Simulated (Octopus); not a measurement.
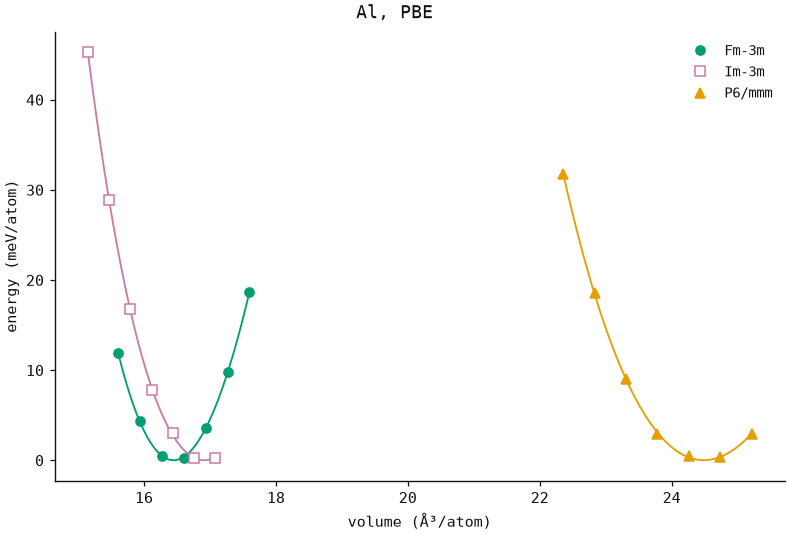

Computed with Octopus 16.4: DFT on a real-space grid with pseudopotentials, no spin polarisation; energies at scaled volumes of the given cell, shape and fractions fixed, counted from the fit's minimum, third-order Birch-Murnaghan fit. Level: PBE.

- occupations: Fermi–Dirac
- smearing width: 0.05 eV
- potentials: pseudodojo_pbe

Energy against volume, with one curve for each structure, for Al. Each energy curve has its own zero, so the curves don't rank the structures.

Settings that differ: Fm-3m: k mesh 11×11×11; Im-3m: k mesh 12×12×12; P6/mmm: k mesh 7×7×10.

The fitted equilibrium volumes, smallest first, are Fm-3m 16.448, Im-3m 16.916, P6/mmm 24.486 Å³/atom. The fitted bulk moduli, smallest first, are P6/mmm 46.3, Im-3m 61.2, Fm-3m 82.3 GPa.

Run times: 24 timed runs behind this (PBE equation of state) took 30 s to 17 min of wall time each (median 39 s), on one thread of various AMD EPYC and Arm Neoverse processors. The hosts were shared with other jobs, which can slow a run.
